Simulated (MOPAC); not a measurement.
# S2O (Disulfur monoxide) at MNDO

We compute a structure relaxation of S2O (Disulfur monoxide). 

Program for the calculation: MOPAC 23.2.5.

6 further runs of the same task are left out: 6 set aside as unsound or not needed.

**Experimental background.**

From NIST CCCBDB, for the gas: dipole moment 1.47 D.

From NIST-JANAF tables, for the gas at 298.15 K: heat of formation -13.5 kcal/mol.

The results are compared with them further down.

## Step 1: The structure to begin with

S2O has 3 atoms, charge 0, and is taken as a singlet. As SMILES, `O=S=S`. All atoms were displaced at random from a relaxed shape. The run starts from this shape.

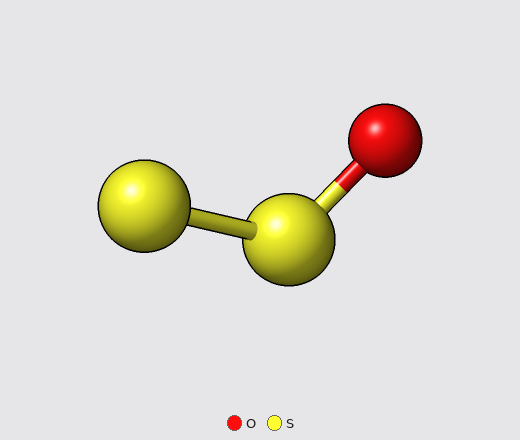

Viewed from a chosen angle; oxygen red, sulfur yellow.

## Step 2: A structure relaxation at MNDO

The input, input.mop:

```
MNDO CYCLES=300 EF MULLIK GNORM=0.01 BONDS DISP AUX(PRECISION=6) THREADS=1


O      0.458272 +1     1.186925 +1     0.478227 +1
S      0.534781 +1    -0.230628 +1     0.155607 +1
S     -0.983531 +1    -1.000821 +1    -0.651019 +1
```

Run with:

```sh
$ mopac input.mop
```

input.out:

```text
MOPAC v23.2.5
MNDO CALCULATION RESULTS
[...]
 *  GNORM      - EXIT WHEN GRADIENT NORM DROPS BELOW 0.010
[...]
           Empirical Formula: O S2  =     3 atoms
      MOLECULAR POINT GROUP   :   Cs
[...]
 CYCLE:     1 TIME:   0.000 TIME LEFT:  2.00D  GRAD.:    93.013 HEAT:  47.01011
[...]
 CYCLE:    18 TIME:   0.000 TIME LEFT:  2.00D  GRAD.:     0.020 HEAT:  44.72166
[...]
     SCF FIELD WAS ACHIEVED
[...]
                              SUM =         44.72166 KCAL/MOL = FINAL HEAT OF FORMATION
          TOTAL ENERGY            =       -776.29545 EV
          ELECTRONIC ENERGY       =      -1496.64640 EV
          CORE-CORE REPULSION     =        720.35095 EV
          COSMO AREA              =         91.55 SQUARE ANGSTROMS
          COSMO VOLUME            =         76.22 CUBIC ANGSTROMS
          GRADIENT NORM           =          0.01962          =       0.01133 PER ATOM
          IONIZATION POTENTIAL    =         10.455750 EV
          HOMO LUMO ENERGIES (EV) =        -10.456 -2.843
          NO. OF FILLED LEVELS    =          9
          MOLECULAR WEIGHT        =         80.1194         POINT GROUP:  Cs
[...]
                             CARTESIAN COORDINATES
   1    O        0.407082983     1.175835649     0.454742963
   2    S        0.549219059    -0.269072736     0.151861162
   3    S       -0.961807522    -0.954542396    -0.630683297
           Empirical Formula: O S2  =     3 atoms
      MOLECULAR POINT GROUP   :   Cs
[...]
              NET ATOMIC CHARGES AND DIPOLE CONTRIBUTIONS
  ATOM NO.   TYPE          CHARGE      No. of ELECS.   s-Pop       p-Pop
    1          O          -0.527651        6.5277     1.94247     4.58518
    2          S           0.792634        5.2074     1.82395     3.38342
    3          S          -0.264984        6.2650     1.95448     4.31050
 DIPOLE           X         Y         Z       TOTAL
 POINT-CHG.     2.283    -2.790     0.228     3.612
 HYBRID        -0.357     1.036     0.114     1.102
 SUM            1.927    -1.754     0.342     2.627
[...]
 * JOB ENDED NORMALLY *
[...]
```

Run time: 0.04 s. Hardware: 1 thread of Arm Neoverse N1, shared host.

Steps, from the record of the run:

```
step  energy from the first frame kept (eV)  largest force (eV/Å)
   0                                 0.0000                3.0818
   1                                -0.0510                1.8474
   2                                -0.0747                1.1277
   3                                -0.0925                0.4556
   4                                -0.0976                0.1661
   5                                -0.0992                0.0299
   6                                -0.0992                0.0034
   7                                -0.0992                0.0006
   8                                -0.0992                0.0006
   9                                -0.0992                0.0006
  10                                -0.0992                0.0007
  11                                -0.0992                0.0006
  12                                -0.0992                0.0006
  13                                -0.0992                0.0006
  14                                -0.0992                0.0006
  15                                -0.0992                0.0006
  16                                -0.0992                0.0006
  17                                -0.0992                0.0006
```

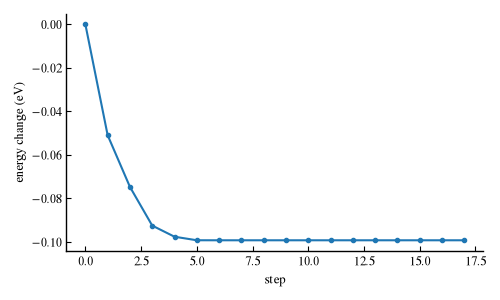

Energy along the run.

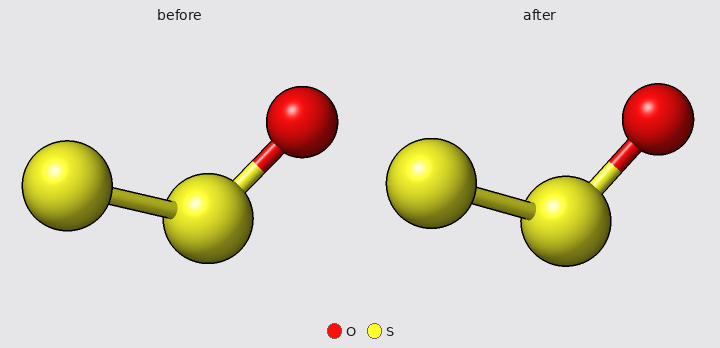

Before and after, at one scale.

After the run. Bond lengths: O1–S2 1.483 Å, S2–S3 1.835 Å. Angles: O1–S2–S3 111.9°.

## Step 3: Outcome

At MNDO:

```
               quantity          value
total energy at the end   -28.52833 Eh
          dipole moment         2.63 D
            HOMO energy      -10.46 eV
            LUMO energy       -2.84 eV
          HOMO–LUMO gap        7.61 eV
      heat of formation  44.7 kcal/mol
```

**Reading.** At the final geometry: Bond lengths: O1–S2 1.483 Å, S2–S3 1.835 Å. Angles: O1–S2–S3 111.9°. The optimisation took 17 steps and changed the energy by -0.099 eV. Mulliken charges run from -0.55 on O1 to +0.80 on S2. The measured dipole moment is 1.47 D (NIST CCCBDB); the computed value is 1.16 D (79 %) too high. The measured heat of formation at 298 K is -13.5 kcal/mol (NIST-JANAF tables); the method is off by +58.2 kcal/mol.
